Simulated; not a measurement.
**P: single points about a listed cell**

Aim: see how energy, forces, stress and gap of P answer to moves of single atoms, random distortions, swapped elements, distortions that keep the symmetry, other functionals. Nothing is relaxed unless a step says so.

Computed with an electronic-structure code (DFT PBE, scalar-relativistic, plane waves, PAW, unless a step's input says otherwise).

### Step 1. The starting structure

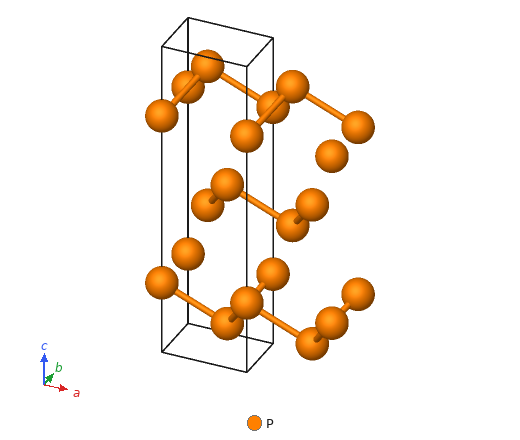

Start, viewed slightly off an axis; phosphorus orange. 2×1×1 cells are drawn. The cell drawn here is the conventional one.

As a file:

```xyz
2
Lattice="1.7257 0.9963 3.1297 -1.7257 0.9963 3.1297 0.0000 -1.9927 3.1297" Properties=species:S:1:pos:R:3 pbc="T T T"
P     0.0000    0.0000    2.1321
P     0.0000    0.0000    7.2570
```

The structure comes from the Materials Project (structure only).

### Step 2. A distortion that keeps the symmetry

What differs from the listed cell: strain xx, yy, zz, yz, xz, xy = +3.0, +3.0, -6.0, +0.0, +0.0, +0.0 %; atoms moved by 0.25 Å root mean square, at most 0.25 Å.

input.yaml

```yaml
crystal:
  lattice:
    - [1.7774451616, 1.0262084425, 2.941805321]
    - [-1.7774451616, 1.0262084425, 2.941805321]
    - [0.0, -2.052416885, 2.941805321]
  atoms:
    - { symbol: P, position: [0.2004534597, 0.2004534597, 0.2004534597] }
    - { symbol: P, position: [0.7995465403, 0.7995465403, 0.7995465403] }
basis:
  ecutwfc: 420
kpoints:
  mp_grid: { grid: [15, 15, 15] }
hamiltonian:
  xc: pbe
scf:
  occupations: { method: gaussian, width: 0.1 }
output:
  forces: true
  stress: true
  eigenvalues: true
```

The run is started by

```sh
$ dft run input.yaml --threads 1 --pin off --max-ram 1331MiB --backend cpu --events-out ev --progress --plain --runs-dir out
```

The log of the run (excerpt; [...] marks lines left out):

```text
Warning: RAYON_NUM_THREADS=1 ignored (pool sized by the plan → 1); use --threads N
[...]
Pseudopotentials: kind: paw
Pseudopotential: P, paw, valence charge 5, recommended cutoff 420 eV (normal), P.paw
Functional definition: PBE
[...]
Crystal: 2 atoms, lattice volume = 32.196 Å³
Basis set: ecut = 420 eV, 609 PW (Γ), exchange–correlation on 48×48×48 points (8 copies of the dense FFT grid, shifted against one another)
Bands: 9, of which v1, the nominal top of the filled ones, is band 5 counted from 1 (4 counted from 0)
Symmetry: 12 space group operations
Space group: R-3m (ITA 166), of the structure as read, at distance tolerance 3.2e-5 Å
k-points: 344 of 3375
[...]
SCF iter   1: F=—  HF=-1510.287375 eV  |F-HF|=—  |Δ(HF+E_count)|=         —  Δρ=2.88e-3  dr2=2.48e-3  ethr=1.77e-3  ⟨swp⟩=6.6  Hψ=27755  notcnv=0
[...]
SCF iter   6: F=-1510.286796 eV  HF=-1510.286796 eV  |F-HF|=1.05e-9  |Δ(HF+E_count)|=   1.05e-8  Δρ=2.79e-6  dr2=2.17e-9  ethr=2.66e-10  ⟨swp⟩=4.8  Hψ=18732  notcnv=0
[...]
SCF converged after 6 iterations
Free energy (F): -1510.286796 eV
[...]
E sigma→0 (E₀):  -1510.284669 eV
Entropy (-TS):   -0.004253 eV (-2.127 meV/atom)
Fermi energy:    9.652706 eV
[...]
--- Forces (eV/Å), atoms counted from 1 ---
  atom   1  P      0.00000000     0.00000000     2.66030646
  atom   2  P      0.00000000    -0.00000000    -2.66030646
[...]
--- Stress (GPa, compression-positive) ---
       14.516293       0.000000       0.000000
        0.000000      14.516293      -0.000000
       -0.000000      -0.000000       7.534413
  P = ⅓ Tr σ = 12.1890 GPa (121.890 kbar)
--- Band table (eV; the first three rows and the last of 344) ---
  k-point 0: bands = ["-6.9078", "5.5078", "5.5078", "7.2630", "9.5511", "9.8907", "11.3892", "11.3892", "16.8072"]
[...]
```

Wall time 5.1 s (1 thread of an Arm CPU, shared host); peak memory 0.36 GiB.

### Step 3. Changing settings: ecutwfc 550 eV

input.yaml, as its differences from that of step 2:

```diff
@@ -9,3 +9,3 @@
 basis:
-  ecutwfc: 420
+  ecutwfc: "550 eV"
 kpoints:
@@ -18,3 +18,3 @@
   forces: true
+  eigenvalues: true
   stress: true
-  eigenvalues: true
```

The run is started by

```sh
$ dft run input.yaml --threads 1 --pin off --max-ram 1331MiB --backend cpu --events-out ev --progress --plain --runs-dir out
```

The log of the run (excerpt; [...] marks lines left out):

```text
Warning: RAYON_NUM_THREADS=1 ignored (pool sized by the plan → 1); use --threads N
[...]
Pseudopotentials: kind: paw
Pseudopotential: P, paw, valence charge 5, recommended cutoff 420 eV (normal), P.paw
Functional definition: PBE
[...]
Crystal: 2 atoms, lattice volume = 32.196 Å³
Basis set: ecut = 550 eV, 941 PW (Γ), exchange–correlation on 60×60×60 points (8 copies of the dense FFT grid, shifted against one another)
Bands: 9, of which v1, the nominal top of the filled ones, is band 5 counted from 1 (4 counted from 0)
Symmetry: 12 space group operations
Space group: R-3m (ITA 166), of the structure as read, at distance tolerance 3.2e-5 Å
k-points: 344 of 3375
[...]
SCF iter   1: F=—  HF=-1510.288037 eV  |F-HF|=—  |Δ(HF+E_count)|=         —  Δρ=2.89e-3  dr2=2.48e-3  ethr=1.77e-3  ⟨swp⟩=6.6  Hψ=28057  notcnv=0
[...]
SCF iter   6: F=-1510.287582 eV  HF=-1510.287582 eV  |F-HF|=1.17e-9  |Δ(HF+E_count)|=   9.84e-9  Δρ=2.93e-6  dr2=2.40e-9  ethr=2.82e-10  ⟨swp⟩=4.9  Hψ=18868  notcnv=0
[...]
SCF converged after 6 iterations
Free energy (F): -1510.287582 eV
[...]
E sigma→0 (E₀):  -1510.285456 eV
Entropy (-TS):   -0.004253 eV (-2.127 meV/atom)
Fermi energy:    9.652567 eV
[...]
--- Forces (eV/Å), atoms counted from 1 ---
  atom   1  P      0.00000000     0.00000000     2.66006295
  atom   2  P      0.00000000    -0.00000000    -2.66006295
[...]
--- Stress (GPa, compression-positive) ---
       14.514844       0.000000       0.000000
        0.000000      14.514844      -0.000000
        0.000000      -0.000000       7.533599
  P = ⅓ Tr σ = 12.1878 GPa (121.878 kbar)
--- Band table (eV; the first three rows and the last of 344) ---
  k-point 0: bands = ["-6.9080", "5.5077", "5.5077", "7.2628", "9.5509", "9.8906", "11.3891", "11.3891", "16.8069"]
[...]
```

Run time: 8.1 s. Hardware: 1 thread of an Arm CPU, shared host; peak memory 0.41 GiB.

| run | ending | energy change | pressure (GPa) | gap (eV) | force (eV/Å) | cycles | time |
| --- | --- | --- | --- | --- | --- | --- | --- |
| step 2 | converged | 0 | 12.2 | 0.00 | 2.66 | 6 | 5.1 s |
| variant | converged | -0.4 meV/atom | 12.2 | 0.00 | 2.66 | 6 | 8.1 s |

Changing the cutoff hardly moves the energy: -0.4 meV/atom. Cost: 8.1 s against 5.1 s.

### Step 4. One element swapped, cell strained: P → As, first probe

The change: As takes all sites of P, and lengths are scaled by 1.067 as a first guess of the size; strain xx, yy, zz, yz, xz, xy = -5.9, -5.9, +0.1, +0.0, +0.0, +0.0 %; atoms moved by 0.10 Å root mean square, at most 0.10 Å.

input.yaml

```yaml
crystal:
  lattice:
    - [1.7322771598, 1.0001306845, 3.341978843]
    - [-1.7322771598, 1.0001306845, 3.341978843]
    - [0.0, -2.000261369, 3.341978843]
  atoms:
    - { symbol: As, position: [0.2164295339, 0.2164295339, 0.2164295339] }
    - { symbol: As, position: [0.7835704661, 0.7835704661, 0.7835704661] }
basis:
  ecutwfc: 420
kpoints:
  mp_grid: { grid: [6, 6, 6] }
hamiltonian:
  xc: pbe
scf:
  occupations: { method: gaussian, width: 0.1 }
output:
  forces: true
  stress: true
  eigenvalues: true
```

The run is started by

```sh
$ dft run input.yaml --threads 1 --pin off --max-ram 1331MiB --backend cpu --events-out ev --progress --plain --runs-dir out
```

The log of the run (excerpt; [...] marks lines left out):

```text
Warning: RAYON_NUM_THREADS=1 ignored (pool sized by the plan → 1); use --threads N
[...]
Pseudopotentials: kind: paw
Pseudopotential: As, paw, valence charge 15, recommended cutoff 420 eV (normal), As.paw
Functional definition: PBE
[...]
Crystal: 2 atoms, lattice volume = 34.740 Å³
Basis set: ecut = 420 eV, 707 PW (Γ), exchange–correlation on 54×54×54 points (8 copies of the dense FFT grid, shifted against one another)
Bands: 19, of which v1, the nominal top of the filled ones, is band 15 counted from 1 (14 counted from 0)
Symmetry: 12 space group operations
Space group: R-3m (ITA 166), of the structure as read, at distance tolerance 3.3e-5 Å
k-points: 32 of 216
[...]
SCF iter   1: F=—  HF=-9710.774033 eV  |F-HF|=—  |Δ(HF+E_count)|=         —  Δρ=1.93e-3  dr2=1.08e-3  ethr=1.77e-3  ⟨swp⟩=5.2  Hψ=2871  notcnv=0
[...]
SCF iter   6: F=-9710.773770 eV  HF=-9710.773770 eV  |F-HF|=1.89e-10  |Δ(HF+E_count)|=   9.24e-8  Δρ=1.56e-6  dr2=6.26e-10  ethr=1.27e-10  ⟨swp⟩=2.0  Hψ=2094  notcnv=0
[...]
SCF converged after 6 iterations
Free energy (F): -9710.773770 eV
[...]
E sigma→0 (E₀):  -9710.773759 eV
Entropy (-TS):   -0.000022 eV (-0.011 meV/atom)
Fermi energy:    14.830994 eV
[...]
--- Forces (eV/Å), atoms counted from 1 ---
  atom   1  As     0.00000000    -0.00000000     4.78130337
  atom   2  As    -0.00000000     0.00000000    -4.78130337
[...]
--- Stress (GPa, compression-positive) ---
       49.496910       0.000000       0.000000
       -0.000000      49.496910      -0.000000
       -0.000000      -0.000000      28.257216
  P = ⅓ Tr σ = 42.4170 GPa (424.170 kbar)
--- Band table (eV; the first three rows and the last of 32) ---
  k-point 0: bands = ["-22.3398", "-22.3398", "-22.2267", "-22.2267", "-22.1258", "-22.0340", "-22.0229", "-22.0229", "-21.9431", "-21.9431", "-3.0988", "9.9163", "11.6705", "11.6705", "11.8249", "15.4203", "17.3963", "17.3963", "22.2158"]
[...]
```

It took 1.1 s on 1 thread of an Arm CPU, shared host; peak memory 0.28 GiB.

### Step 5. One element swapped, cell strained: P → As

input.yaml, as its differences from that of step 4:

```diff
@@ -11,3 +11,3 @@
 kpoints:
-  mp_grid: { grid: [6, 6, 6] }
+  mp_grid: { grid: [15, 15, 15] }
 hamiltonian:
```

The run is started by

```sh
$ dft run input.yaml --threads 1 --pin off --max-ram 1331MiB --backend cpu --events-out ev --progress --plain --runs-dir out
```

The log of the run (excerpt; [...] marks lines left out):

```text
Warning: RAYON_NUM_THREADS=1 ignored (pool sized by the plan → 1); use --threads N
[...]
Pseudopotentials: kind: paw
Pseudopotential: As, paw, valence charge 15, recommended cutoff 420 eV (normal), As.paw
Functional definition: PBE
[...]
Crystal: 2 atoms, lattice volume = 34.740 Å³
Basis set: ecut = 420 eV, 707 PW (Γ), exchange–correlation on 54×54×54 points (8 copies of the dense FFT grid, shifted against one another)
Bands: 19, of which v1, the nominal top of the filled ones, is band 15 counted from 1 (14 counted from 0)
Symmetry: 12 space group operations
Space group: R-3m (ITA 166), of the structure as read, at distance tolerance 3.3e-5 Å
k-points: 344 of 3375
[...]
SCF iter   1: F=—  HF=-9710.698831 eV  |F-HF|=—  |Δ(HF+E_count)|=         —  Δρ=2.59e-3  dr2=3.26e-3  ethr=1.77e-3  ⟨swp⟩=5.3  Hψ=31227  notcnv=0
[...]
SCF iter   7: F=-9710.697615 eV  HF=-9710.697615 eV  |F-HF|=3.28e-9  |Δ(HF+E_count)|=   2.83e-8  Δρ=4.00e-6  dr2=5.75e-9  ethr=3.33e-10  ⟨swp⟩=4.5  Hψ=25359  notcnv=0
[...]
SCF converged after 7 iterations
Free energy (F): -9710.697615 eV
[...]
E sigma→0 (E₀):  -9710.696353 eV
Entropy (-TS):   -0.002524 eV (-1.262 meV/atom)
Fermi energy:    14.930622 eV
[...]
--- Forces (eV/Å), atoms counted from 1 ---
  atom   1  As     0.00000000    -0.00000000     4.87663315
  atom   2  As     0.00000000     0.00000000    -4.87663315
[...]
--- Stress (GPa, compression-positive) ---
       48.870504      -0.000000       0.000000
        0.000000      48.870504      -0.000000
        0.000000      -0.000000      30.454678
  P = ⅓ Tr σ = 42.7319 GPa (427.319 kbar)
--- Band table (eV; the first three rows and the last of 344) ---
  k-point 0: bands = ["-22.3344", "-22.3344", "-22.2217", "-22.2217", "-22.1186", "-22.0267", "-22.0172", "-22.0172", "-21.9369", "-21.9369", "-3.1027", "9.9307", "11.6656", "11.6656", "11.8372", "15.4047", "17.3898", "17.3898", "22.2229"]
[...]
```

Run time: 10 s. Hardware: 1 thread of an Arm CPU, shared host; peak memory 0.44 GiB.

### Step 6. A random distortion, cell strained

What differs from the listed cell: strain xx, yy, zz, yz, xz, xy = -4.8, -3.8, -2.1, +2.0, -0.7, +1.1 %; atoms moved by 0.10 Å root mean square, at most 0.10 Å.

input.yaml

```yaml
crystal:
  lattice:
    - [1.6325703047, 1.0397604402, 3.07171587]
    - [-1.6525201441, 1.0020015733, 3.0947370439]
    - [-0.0426750576, -1.8539812126, 3.0234455832]
  atoms:
    - { symbol: P, position: [0.2282507475, 0.252020465, 0.2292759457] }
    - { symbol: P, position: [0.7717492525, 0.747979535, 0.7707240543] }
basis:
  ecutwfc: 420
kpoints:
  mp_grid: { grid: [14, 14, 14] }
hamiltonian:
  xc: pbe
scf:
  occupations: { method: gaussian, width: 0.1 }
output:
  forces: true
  stress: true
  eigenvalues: true
  write_density: true
  write_potential: true
  elf: true
  volumetric_format: npy
```

The run is started by

```sh
$ dft run input.yaml --threads 1 --pin off --max-ram 1331MiB --backend cpu --events-out ev --progress --plain --runs-dir out
```

The log of the run (excerpt; [...] marks lines left out):

```text
Warning: RAYON_NUM_THREADS=1 ignored (pool sized by the plan → 1); use --threads N
[...]
Pseudopotentials: kind: paw
Pseudopotential: P, paw, valence charge 5, recommended cutoff 420 eV (normal), P.paw
Functional definition: PBE
[...]
Crystal: 2 atoms, lattice volume = 28.913 Å³
Basis set: ecut = 420 eV, 573 PW (Γ), exchange–correlation on 50×50×48 points (8 copies of the dense FFT grid, shifted against one another)
Bands: 9, of which v1, the nominal top of the filled ones, is band 5 counted from 1 (4 counted from 0)
Symmetry: 2 space group operations
Space group: P-1 (ITA 2), of the structure as read, at distance tolerance 3.1e-5 Å
k-points: 1376 of 2744
[...]
SCF iter   1: F=—  HF=-1511.056537 eV  |F-HF|=—  |Δ(HF+E_count)|=         —  Δρ=2.85e-3  dr2=1.62e-3  ethr=1.77e-3  ⟨swp⟩=6.1  Hψ=106918  notcnv=0
[...]
SCF iter   7: F=-1511.056209 eV  HF=-1511.056209 eV  |F-HF|=1.16e-8  |Δ(HF+E_count)|=   6.69e-8  Δρ=7.45e-6  dr2=1.74e-8  ethr=1.00e-9  ⟨swp⟩=10.1  Hψ=88146  notcnv=0
[...]
SCF converged after 7 iterations
Free energy (F): -1511.056209 eV
[...]
E sigma→0 (E₀):  -1511.054938 eV
Entropy (-TS):   -0.002541 eV (-1.271 meV/atom)
Fermi energy:    11.387344 eV
[...]
--- Forces (eV/Å), atoms counted from 1 ---
  atom   1  P      0.56369855    -0.39340739    -0.13436355
  atom   2  P     -0.56369855     0.39340739     0.13436355
[...]
--- Stress (GPa, compression-positive) ---
       16.587747      -4.379991       5.681176
       -4.379991       9.900423      -6.171144
        5.681176      -6.171143       0.504527
  P = ⅓ Tr σ = 8.9976 GPa (89.976 kbar)
--- Band table (eV; the first three rows and the last of 1376) ---
  k-point 0: bands = ["-5.5675", "7.5538", "8.8952", "9.1833", "9.9947", "14.0306", "14.3961", "16.1941", "17.1427"]
[...]
```

It took 28 s on 1 thread of an Arm CPU, shared host; peak memory 0.6 GiB.

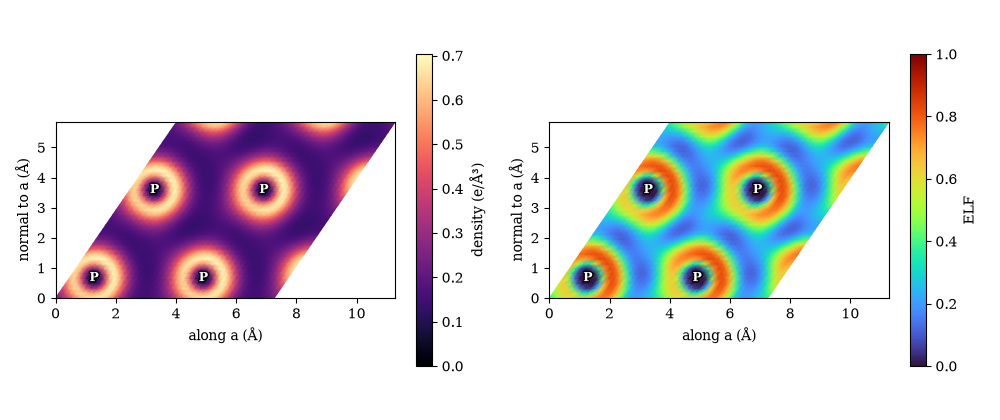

Density (left) and ELF (right) in a lattice plane of the grid's cell (edges 3.63 and 3.55 Å, at 0.252 of the third edge), which holds P. Only atoms in the plane are labelled. Both are smooth fields of the valence electrons: close to the nuclei they are not physical.

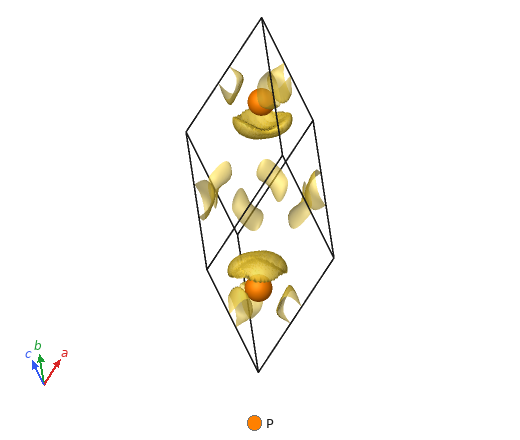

Surface of ELF = 0.80, drawn in one cell.

The highest ELF values outside the cores: 0.90 on the P–P line, 1.0 Å from P; 0.86 in the shell around P, 0.7 Å from P.

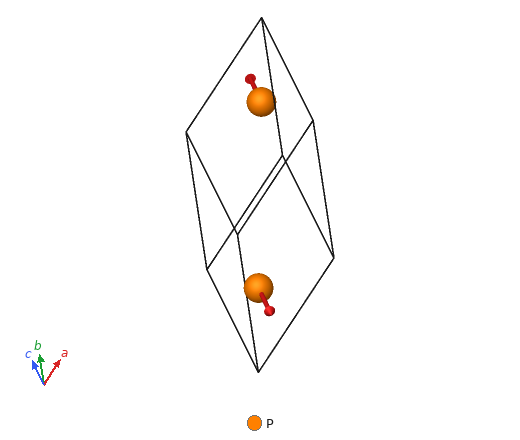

The distorted cell with the forces as red arrows; the longest stands for 0.70 eV/Å.

### Step 7. Another functional, on a distorted cell: PBEsol

The change: strain xx, yy, zz, yz, xz, xy = -3.8, -3.8, -3.8, +0.0, +0.0, +0.0 %.

input.yaml

```yaml
crystal:
  lattice:
    - [1.660544538, 0.9587158361, 3.011471998]
    - [-1.660544538, 0.9587158361, 3.011471998]
    - [0.0, -1.917431672, 3.011471998]
  atoms:
    - { symbol: P, position: [0.22708025, 0.22708025, 0.22708025] }
    - { symbol: P, position: [0.77291975, 0.77291975, 0.77291975] }
basis:
  ecutwfc: 420
kpoints:
  mp_grid: { grid: [15, 15, 15] }
hamiltonian:
  xc: pbesol
scf:
  occupations: { method: gaussian, width: 0.1 }
output:
  forces: true
  stress: true
  eigenvalues: true
```

The run is started by

```sh
$ dft run input.yaml --threads 1 --pin off --max-ram 1331MiB --backend cpu --events-out ev --progress --plain --runs-dir out
```

The log of the run (excerpt; [...] marks lines left out):

```text
Warning: RAYON_NUM_THREADS=1 ignored (pool sized by the plan → 1); use --threads N
[...]
Pseudopotentials: kind: paw
Pseudopotential: P, paw, valence charge 5, recommended cutoff 420 eV (normal), P.paw
Functional definition: PBEsol
[...]
Crystal: 2 atoms, lattice volume = 28.765 Å³
Basis set: ecut = 420 eV, 551 PW (Γ), exchange–correlation on 48×48×48 points (8 copies of the dense FFT grid, shifted against one another)
Bands: 9, of which v1, the nominal top of the filled ones, is band 5 counted from 1 (4 counted from 0)
Symmetry: 12 space group operations
Space group: R-3m (ITA 166), of the structure as read, at distance tolerance 3.1e-5 Å
k-points: 344 of 3375
[...]
SCF iter   1: F=—  HF=-1480.026814 eV  |F-HF|=—  |Δ(HF+E_count)|=         —  Δρ=2.40e-3  dr2=1.46e-3  ethr=1.77e-3  ⟨swp⟩=6.2  Hψ=27081  notcnv=0
[...]
SCF iter   6: F=-1480.026752 eV  HF=-1480.026752 eV  |F-HF|=4.23e-9  |Δ(HF+E_count)|=   8.20e-9  Δρ=4.74e-6  dr2=6.61e-9  ethr=5.01e-10  ⟨swp⟩=4.5  Hψ=17746  notcnv=0
[...]
SCF converged after 6 iterations
Free energy (F): -1480.026752 eV
[...]
E sigma→0 (E₀):  -1480.025605 eV
Entropy (-TS):   -0.002294 eV (-1.147 meV/atom)
Fermi energy:    11.802714 eV
[...]
--- Forces (eV/Å), atoms counted from 1 ---
  atom   1  P      0.00000000     0.00000000     1.10359825
  atom   2  P      0.00000000    -0.00000000    -1.10359825
[...]
--- Stress (GPa, compression-positive) ---
       13.242605      -0.000000       0.000000
       -0.000000      13.242605      -0.000000
        0.000000      -0.000000       6.150826
  P = ⅓ Tr σ = 10.8787 GPa (108.787 kbar)
--- Band table (eV; the first three rows and the last of 344) ---
  k-point 0: bands = ["-5.7963", "8.4524", "8.8481", "8.8481", "9.1390", "13.3515", "14.5714", "14.5714", "17.7256"]
[...]
```

Wall time 5.5 s (1 thread of an Arm CPU, shared host); peak memory 0.35 GiB.

(Continued in part 2 of 2.)
